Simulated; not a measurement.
# V_S-Al_Cd in CdS (F-43m), charge 0

Aim: the structure, spin and electronic states of V_S-Al_Cd in CdS (F-43m) with charge 0. The model is a cell of 54 host atoms with 1 site emptied and Al put on another atom's site.

Method: plane-wave PAW DFT, r2SCAN; relaxation and single points of a defect supercell.

### 1. Starting point

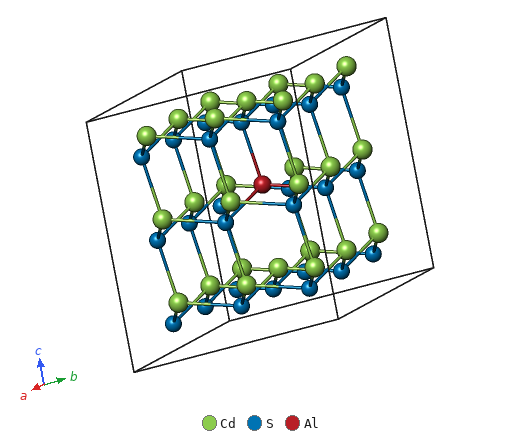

The cell as given, slightly off an axis (cadmium green, sulfur blue, aluminium red).

The cell holds 53 atoms: 26 Cd, 26 S and 1 Al. Its edges and angles: a = 12.471 Å, b = 12.471 Å, c = 12.471 Å, α = 60.0°, β = 60.0°, γ = 60.0°. It derives from CdS (space group F-43m). Nearest the centre at fractional (0.292, 0.625, 0.625): Al34 at 1.27 Å, Cd28 at 3.20 Å, Cd16 at 3.20 Å, Cd32 at 3.20 Å, S15 at 3.20 Å, S11 at 3.20 Å, S27 at 3.20 Å, S21 at 4.35 Å.

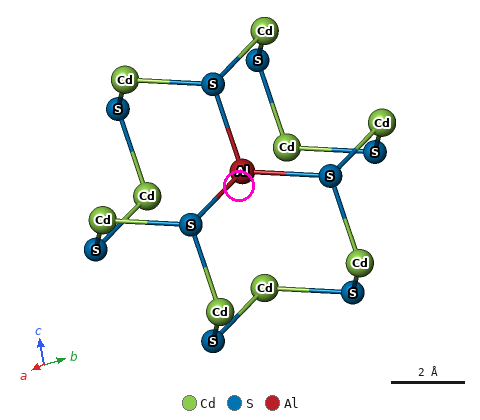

The atoms within 5 Å of the centre. A ring marks the centre wherever it is empty.

The host's dielectric constants go in as inputs: 6.49 for the electrons alone, 10.34 with the ions, computed on the host (DFPT, PBEsol, on the r2SCAN cell), and a cell off the functional's own equilibrium shifts the ionic part.

The cell's shortest repeat is 12.5 Å.

The total moment is held at 1 μB.

### 2. Relaxing the atoms, r2SCAN

Each atom starts 0.05 Å or so off its site in a random direction: a symmetric start keeps its symmetry, and would miss off-centre moves and Jahn–Teller distortions. Forces are taken at one point at (¼, ¼, ¼). The electron count is odd, so at least one spin is unpaired; this run locks the moment at 1 μB.

Input file q0_M1.relax/input.yaml:

```yaml
crystal:
  lattice:
    - [0.0, 8.81802968, 8.81802968]
    - [8.81802968, 0.0, 8.81802968]
    - [8.81802968, 8.81802968, 0.0]
  atoms:
    - { symbol: Cd, position: [0.0, 0.0, 0.0] }
    - { symbol: S, position: [0.25, 0.25, 0.25] }
    - { symbol: Cd, position: [0.0, 0.0, 0.33333333] }
    - { symbol: S, position: [0.25, 0.25, 0.58333333] }
    - { symbol: Cd, position: [0.0, 0.0, 0.66666667] }
    - { symbol: S, position: [0.25, 0.25, 0.91666667] }
    - { symbol: Cd, position: [0.0, 0.33333333, 0.0] }
    - { symbol: S, position: [0.25, 0.58333333, 0.25] }
    - { symbol: Cd, position: [0.0, 0.33333333, 0.33333333] }
    - { symbol: Cd, position: [0.0, 0.33333333, 0.66666667] }
    - { symbol: S, position: [0.25, 0.58333333, 0.91666667] }
    - { symbol: Cd, position: [0.0, 0.66666667, 0.0] }
    - { symbol: S, position: [0.25, 0.91666667, 0.25] }
    - { symbol: Cd, position: [0.0, 0.66666667, 0.33333333] }
    - { symbol: S, position: [0.25, 0.91666667, 0.58333333] }
    - { symbol: Cd, position: [0.0, 0.66666667, 0.66666667] }
    - { symbol: S, position: [0.25, 0.91666667, 0.91666667] }
    - { symbol: Cd, position: [0.33333333, 0.0, 0.0] }
    - { symbol: S, position: [0.58333333, 0.25, 0.25] }
    - { symbol: Cd, position: [0.33333333, 0.0, 0.33333333] }
    - { symbol: S, position: [0.58333333, 0.25, 0.58333333] }
    - { symbol: Cd, position: [0.33333333, 0.0, 0.66666667] }
    - { symbol: S, position: [0.58333333, 0.25, 0.91666667] }
    - { symbol: Cd, position: [0.33333333, 0.33333333, 0.0] }
    - { symbol: S, position: [0.58333333, 0.58333333, 0.25] }
    - { symbol: Cd, position: [0.33333333, 0.33333333, 0.33333333] }
    - { symbol: S, position: [0.58333333, 0.58333333, 0.58333333] }
    - { symbol: Cd, position: [0.33333333, 0.33333333, 0.66666667] }
    - { symbol: S, position: [0.58333333, 0.58333333, 0.91666667] }
    - { symbol: Cd, position: [0.33333333, 0.66666667, 0.0] }
    - { symbol: S, position: [0.58333333, 0.91666667, 0.25] }
    - { symbol: Cd, position: [0.33333333, 0.66666667, 0.33333333] }
    - { symbol: S, position: [0.58333333, 0.91666667, 0.58333333] }
    - { symbol: Al, position: [0.33333333, 0.66666667, 0.66666667] }
    - { symbol: S, position: [0.58333333, 0.91666667, 0.91666667] }
    - { symbol: Cd, position: [0.66666667, 0.0, 0.0] }
    - { symbol: S, position: [0.91666667, 0.25, 0.25] }
    - { symbol: Cd, position: [0.66666667, 0.0, 0.33333333] }
    - { symbol: S, position: [0.91666667, 0.25, 0.58333333] }
    - { symbol: Cd, position: [0.66666667, 0.0, 0.66666667] }
    - { symbol: S, position: [0.91666667, 0.25, 0.91666667] }
    - { symbol: Cd, position: [0.66666667, 0.33333333, 0.0] }
    - { symbol: S, position: [0.91666667, 0.58333333, 0.25] }
    - { symbol: Cd, position: [0.66666667, 0.33333333, 0.33333333] }
    - { symbol: S, position: [0.91666667, 0.58333333, 0.58333333] }
    - { symbol: Cd, position: [0.66666667, 0.33333333, 0.66666667] }
    - { symbol: S, position: [0.91666667, 0.58333333, 0.91666667] }
    - { symbol: Cd, position: [0.66666667, 0.66666667, 0.0] }
    - { symbol: S, position: [0.91666667, 0.91666667, 0.25] }
    - { symbol: Cd, position: [0.66666667, 0.66666667, 0.33333333] }
    - { symbol: S, position: [0.91666667, 0.91666667, 0.58333333] }
    - { symbol: Cd, position: [0.66666667, 0.66666667, 0.66666667] }
    - { symbol: S, position: [0.91666667, 0.91666667, 0.91666667] }
  host:
    repeats: [3, 3, 3]
    atoms:
      - { symbol: Cd, position: [0.0, 0.0, 0.0] }
      - { symbol: S, position: [0.75, 0.75, 0.75] }
basis:
  ecutwfc: 500
  xc_grid: 2
hamiltonian:
  xc: r2scan
  pseudopotentials: { kind: paw, paw: { folder: soft_1 } }
kpoints:
  mp_grid: { grid: [1, 1, 1], shift: [0.25, 0.25, 0.25] }
magnetization:
  spin_polarized: true
  initial_magnetization: 1
  spin_locking: { lock_magnetization: hard }
scf:
  occupations: { method: fixed }
  max_iter: 100
output:
  forces: true
  charged_corrections:
    epsilon: 6.49
    static_epsilon: 10.34
    defect_position: [0.291667, 0.625, 0.625]
relax:
  f_tol: 0.02
  max_steps: 80
  random_displacement: { amplitude: 0.05, seed: 8422 }
checkpoint:
  write: "../q0_M1.relax.run"
  compress: false
  write_wavefunctions: true
  write_every: 100000
```

Run with:

```sh
> dft run input.yaml --threads 32 --pin off --max-ram 56524MiB --backend cuda --events-out ev --progress --plain --runs-dir out --max-vram 78GiB
```

Log:

```text
Warning: This run holds its total moment fixed (magnetization.spin_locking.lock_magnetization: hard) and mixes its density by anderson or broyden (scf.mixing.algorithm, typed or taken by auto). Slabs  [...]
Engine: dft, aarch64-unknown-linux-gnu
[...]
Pseudopotential: Cd, paw, valence charge 20, recommended cutoff 500 eV (meta_gga), soft_1/Cd.paw
Pseudopotential: S, paw, valence charge 6, recommended cutoff 500 eV (meta_gga), soft_1/S.paw
Pseudopotential: Al, paw, valence charge 3, recommended cutoff 500 eV (meta_gga), soft_1/Al.paw
Functional definition: r2SCAN
[...]
Crystal: 53 atoms, lattice volume = 1371.338 Å³
Basis set: ecut = 500 eV, 34717 PW (Γ), exchange–correlation on 192×192×192 points (8 copies of the dense FFT grid, shifted against one another)
[...]
SCF iter   1: F=—  HF=-239103.150626 eV  |F-HF|=—  |Δ(HF+E_count)|=         —  Δρ=1.60e-2 (↑1.50e-2 ↓1.60e-2)  dr2=1.10e1  dr2_τ=1.06e-1  dr2_m=1.54e-2  M=1.000 μB ∫|m|=1.000 μB  β_m=1.20  ethr=1.63e- [...]
[...]
spin=Collinear: Resta preconditioning applied to the charge; magnetization (m = ρ↑ − ρ↓) channel mixes plain (no charge-response kernel on spin).
SCF iter   2: F=—  HF=-239102.836238 eV  |F-HF|=—  |Δ(HF+E_count)|=   3.14e-1  Δρ=1.07e-2 (↑1.07e-2 ↓1.06e-2)  dr2=5.31e0  dr2_τ=8.28e-2  dr2_m=1.37e-3  M=1.000 μB ∫|m|=1.045 μB  β_m=1.20  ethr=1.62e- [...]
[...]
SCF 1 converged in 12 iterations: F = -239103.344413 eV  dr2 = 1.08e-6
[...]
SCF 2 converged in 8 iterations: F = -239104.207302 eV  dr2 = 2.20e-5
[...]
SCF 7 converged in 10 iterations: F = -239104.810750 eV  dr2 = 4.06e-8
[...]
SCF 9 converged in 2 iterations: F = -239104.812237 eV  dr2 = 1.28e-8
[...]
--- Relaxed structure (8 steps of the walk, 8 accepted, 0 SCFs on fresh bases) ---
[...]
```

Wall time 14 s (1 × NVIDIA GB200 with 32 threads of Arm Neoverse V2, shared host); peak memory 3.2 GiB.

Relaxation path:

```
step  energy less that of the first step (eV)  largest force component (eV/Å)
   1                                   0.0000                          1.1496
   2                                  -0.8629                          0.5048
   3                                  -1.1699                          0.2600
   4                                  -1.3624                          0.2247
   5                                  -1.4430                          0.1789
   6                                  -1.4627                          0.0557
   7                                  -1.4663                          0.0398
   8                                  -1.4678                          0.0054
```

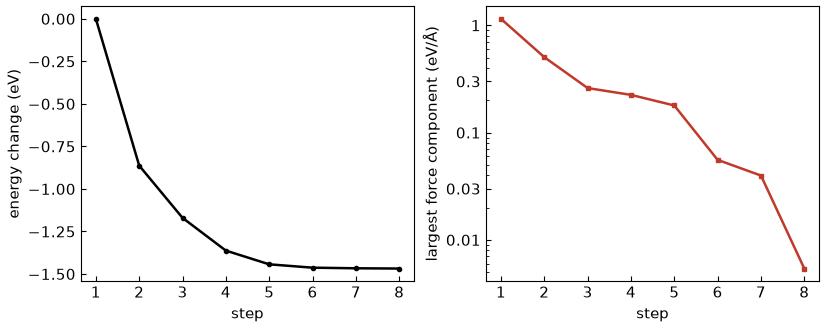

Energy and largest force along the relaxation.

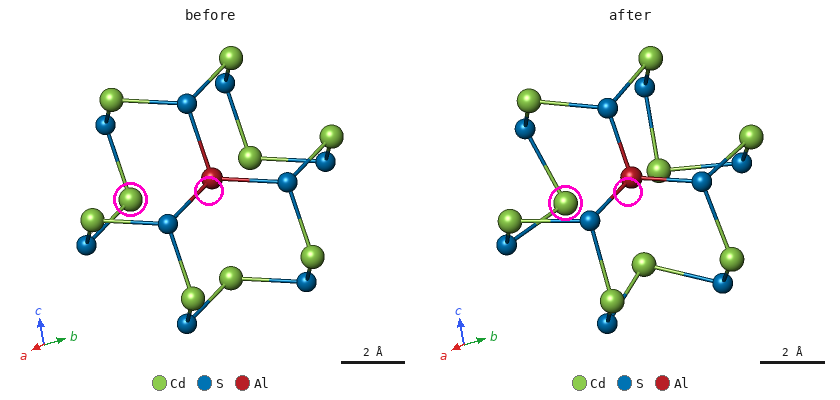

Before and after: the atoms that start within 5 Å of the centre. Cd28, which moves most, is ringed if it is among them. A ring with no atom in it marks the empty centre.

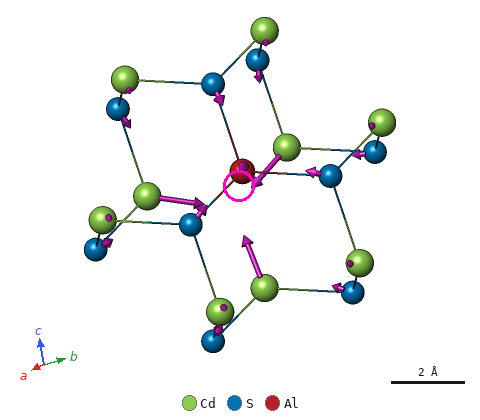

Displacements in the relaxation from the typed sites near the centre, exaggerated, the mean shift taken out; the longest in the cell stands for 0.57 Å. A ring marks the centre wherever it is empty.

The atoms that moved most (Å, from the sites as typed, ahead of the random displacement, the mean shift of all atoms taken out):

```
atom      dx      dy      dz  length
Cd28   0.254  -0.440   0.253   0.568
Cd32   0.254   0.254  -0.439   0.567
Cd16  -0.440   0.251   0.250   0.565
 S27   0.180  -0.066  -0.066   0.203
 S15  -0.066   0.180  -0.066   0.203
 S11  -0.066  -0.067   0.179   0.202
 S21   0.102  -0.119  -0.060   0.168
 S51  -0.119   0.101  -0.060   0.167
```

The largest force component ends at 0.0054 eV/Å, within the tolerance of 0.02 eV/Å. The energy fell by 1.47 eV, counted from the randomly displaced start.

Neighbours of the ideal centre at the end:

```
atom  distance (Å)
Al34         1.428
Cd16         2.774
Cd32         2.780
Cd28         2.780
 S11         3.068
 S15         3.069
 S27         3.080
 S51         4.205
 S47         4.206
  S6         4.214
 S13         4.214
 S21         4.222
 S25         4.222
```

### 3. Single point

Defect states can disperse in a cell of this size, so the energy is taken again at a 2×2×2 shifted mesh, on the relaxed structure. This run also reports how far each state near the gap is spread, and the spin density at the nuclei.

The sampling is now a 2×2×2 shifted mesh.

Input file q0_M1.point/input.yaml:

```yaml
crystal:
  checkpoint: "../q0_M1.relax.run"
  host: checkpoint
basis:
  ecutwfc: 500
  xc_grid: 2
hamiltonian:
  xc: r2scan
  pseudopotentials: { kind: paw, paw: { folder: soft_1 } }
kpoints:
  mp_grid: { grid: [2, 2, 2], shift: [0.5, 0.5, 0.5] }
magnetization:
  spin_polarized: true
  initial_magnetization: 1
  spin_locking: { lock_magnetization: hard }
scf:
  occupations: { method: fermi_dirac, width: 0.01 }
  max_iter: 100
output:
  forces: true
  eigenvalues: true
  charged_corrections:
    epsilon: 6.49
    static_epsilon: 10.34
    defect_position: [0.291667, 0.625, 0.625]
  eigenstates: { localisation: true }
  populations: true
  efg: {}
checkpoint:
  read: "../q0_M1.relax.run"
  write: "../q0_M1.point.run"
  compress: false
  write_wavefunctions: false
  write_every: 100000
```

Log:

```text
[...]
crystal.checkpoint: the structure is that of <dir>, a `relax` run, at its step 8: its result, under r2scan at a charge of 0 e; 53 atoms read, 0 with a starting moment; crystal.structure_sha256 for thi [...]
Cd: output.efg is read without spin–orbit coupling, which moves field gradients at and beside such atoms by some per cent and up to a factor of two; PAW files take it under magnetization.noncollinear  [...]
[...]
Crystal: 53 atoms, lattice volume = 1371.338 Å³
Basis set: ecut = 500 eV, 34717 PW (Γ), exchange–correlation on 192×192×192 points (8 copies of the dense FFT grid, shifted against one another)
Bands: 408, of which v1, the nominal top of the filled ones, is band 340 counted from 1 (339 counted from 0)
[...]
k-points: 4 of 8 (time reversal used)
[...]
SCF 1 converged in 11 iterations: F = -239106.018319 eV  dr2 = 3.16e-8
[...]
SCF converged after 11 iterations
[...]
--- Löwdin populations: 53 sites ---
[...]
spilling = 0.007361 (of n_electrons = 679.000000)
[...]
```

Wall time 11 s (1 × NVIDIA GB200 with 32 threads); peak memory 3.8 GiB; 2.4 min of CPU time.

Under r2SCAN at a 2×2×2 shifted mesh the largest force component on this structure is 0.09 eV/Å.

States next to the filling edge at the first k-point, on the run's own zero (eigenstates.tsv). The participation number counts the atoms that a state is spread over, of 53; bands count from 0.

```
spin  band  energy (eV)  occupation  participation  largest share on  share
down   333        5.550        1.00           24.4               S21   0.07
down   334        5.611        1.00           27.9                S6   0.07
down   335        5.611        1.00           27.9               S21   0.07
down   336        5.853        1.00           18.4              Cd28   0.11
down   337        5.918        1.00           27.7               S19   0.07
down   338        5.918        1.00           27.7               S41   0.07
down   339        8.121        0.00           47.9              Al34   0.04
down   340        8.922        0.00           16.6              Al34   0.20
down   341        9.081        0.00           10.7              Cd32   0.21
down   342        9.082        0.00           10.8              Cd28   0.23
down   343        9.281        0.00           41.9              Al34   0.07
  up   334        5.605        1.00           28.1                S6   0.07
  up   335        5.605        1.00           28.1               S21   0.07
  up   336        5.762        1.00           26.6              Cd28   0.08
  up   337        5.913        1.00           27.7               S19   0.07
  up   338        5.913        1.00           27.7               S41   0.07
  up   339        7.627        1.00            7.1              Al34   0.34
  up   340        8.277        0.00           42.4              Al34   0.08
  up   341        9.018        0.00           11.0              Cd32   0.22
  up   342        9.020        0.00           11.0              Cd28   0.21
  up   343        9.219        0.00           45.5              Al34   0.04
  up   344        9.402        0.00           40.4              Cd18   0.05
```

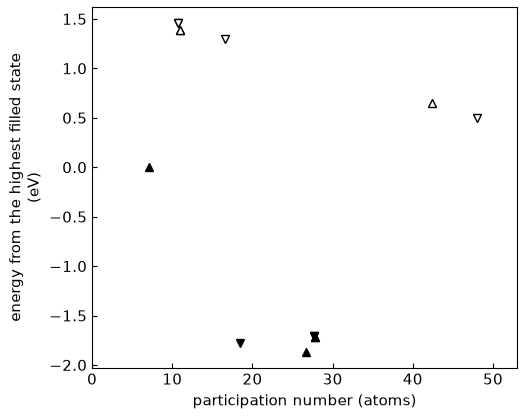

States next to the filling edge at the first k-point: energy against spread. Filled marks are occupied, open marks empty; triangles up and down are the spins.

Under r2SCAN at the first k-point of a 2×2×2 shifted mesh, the highest filled state is spin up, spread over 7 of 53 atoms, and the lowest empty one, 0.49 eV above it, is spin down, spread over 48 of 53 atoms.

The largest moments in the atoms' spheres: Al34 0.15, S27 0.03, S15 0.03, S11 0.03, S45 0.02, S4 0.02 μB.

Contact couplings A = (2/3) μ0 ge μB gN μN ρs / (2S h), for each element's most abundant magnetic isotope:

```
atom  isotope  distance from the centre (Å)  contact spin density (e/Å³)  A (MHz)
Al34     27Al                          1.43                         5.84   1009.1
Cd16    111Cd                          2.77                         2.21   -311.6
Cd28    111Cd                          2.78                         2.17   -306.2
Cd32    111Cd                          2.78                         2.15   -302.7
Cd22    111Cd                          5.34                         1.98   -279.3
Cd52    111Cd                          5.35                         1.98   -279.2
Cd30    111Cd                          5.34                         1.98   -279.1
 S27      33S                          3.08                         1.00     51.0
 S15      33S                          3.07                         1.00     50.9
 S11      33S                          3.07                         1.00     50.9
```

From the caveats of place-levels on the r2SCAN run of this state at a 2×2×2 shifted mesh, each cut to its opening words:

- charge 0 (1 μB): its sublattices stand up to 0.0179 Å off the host's, which by the two runs' forces adds about -0.03 eV to its energy against the host's, and moves the band [...]
- charge 0 (1 μB): its displacements don't fall off away from the defect: farther atoms stand 0.052 Å off the host's places
- charge 0 (1 μB): flagged: stability check not made

### 4. Summary of results

```yaml
charge: 0
total_moment: 1.00 μB, locked in the input
energy_gained_in_the_first_finished_relaxation_of_this_state_as_set_up: 1.47 eV, from the randomly displaced start
largest_displacement_from_the_ideal_sites: 0.57 Å
atoms_nearest_to_the_centre: Al 1.43, Cd 2.77, Cd 2.78, Cd 2.78, S 3.07, S 3.07, S 3.08 Å
highest_filled_state_at_the_first_k_point: spin up, spread over 7 of 53 atoms
lowest_empty_state_at_the_first_k_point: 0.49 eV above it, spin down, spread over 48 of 53 atoms
largest_contact_hyperfine_coupling: 1009 MHz (27Al, Al34)
```

At charge 0 the cell relaxes by 1.47 eV from its start (a figure that depends in part on that start) in its first finished relaxation; after the last one (r2SCAN) atoms stand up to 0.57 Å from the ideal sites; at the first k-point the highest filled state is spread over 7 of 53 atoms and the lowest empty one lies 0.49 eV above it. place-levels (r2SCAN) holds charge 0 at 1 μB, and puts (+1/0) at 1.75 eV (no change of the lowest state) and (0/−1) at 1.72 eV (no change of the lowest state) above the valence top, with a gap of 1.54 eV. The energy fell by 1.468 eV from the randomly displaced start; against the sites as typed, Cd28 ends farthest off, by 0.57 Å, once the mean shift is taken out. Limits: r2SCAN makes the gap too small and tends to spread out bound carriers; spin–orbit coupling, which can matter with heavy atoms, is left out.

[Logs are printed without paths, hosts, clocks, repeated set-up lines and the standing remarks that a program may print on its own settings, such as how far it seeks lower states.]

[Hosts, paths, dates, database ids (printed as entryN), source tags and the programs' standing remarks are cut or masked in the printed files.]

[A defect's name tells the site on which it was built; relaxed atoms can leave that site.]

[For some hosts the program warned that the k-mesh of the response run may be too coarse for force constants and the static dielectric constant; such warnings are not shown here.]
